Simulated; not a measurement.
# Magnons of BeCo

BeCo in the cubic space group Pm3̄m; a = 2.606 Å. Magnons computed with PBEsol, from exchange couplings between the atomic moments.

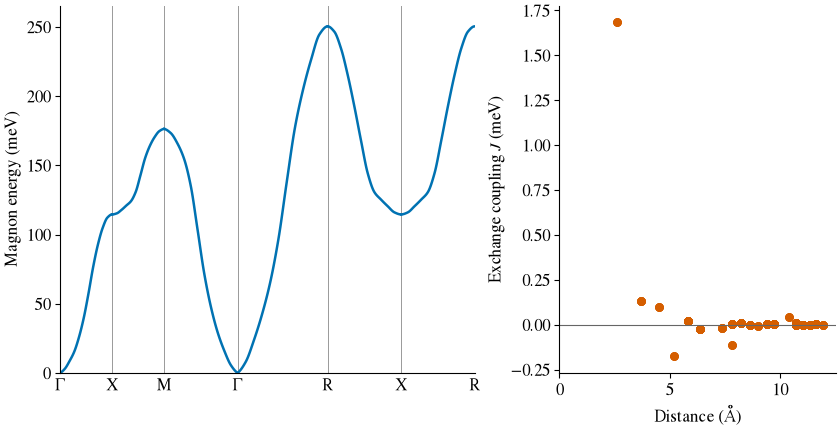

The order computed is ferromagnetic, with moments of 0.38 μB on Co. It is the lowest of the few orders that were tried for this material, which needn't be the order found in nature. The one branch reaches up to 250.4 meV, at R. The right-hand panel shows the strongest couplings. The largest, 1.7 meV between Co atoms 2.61 Å apart, favours parallel moments. Energies are minus the sum of J e·e′ over all pairs, each counted twice, with unit vectors e. Spin–orbit coupling, which would open a small gap at Γ, and the damping by electron–hole excitations are left out. In a metal that damping can wash out the upper part of the spectrum.

The run (SCF, exchange couplings and bands, from a saved state, PBEsol, spin-polarised, BeCo, 2 atoms, k-mesh 16×16×16, cutoff 420 eV) took 62 s on 4 threads of Arm Neoverse V2, shared host. The earlier runs whose files it reads are not counted.
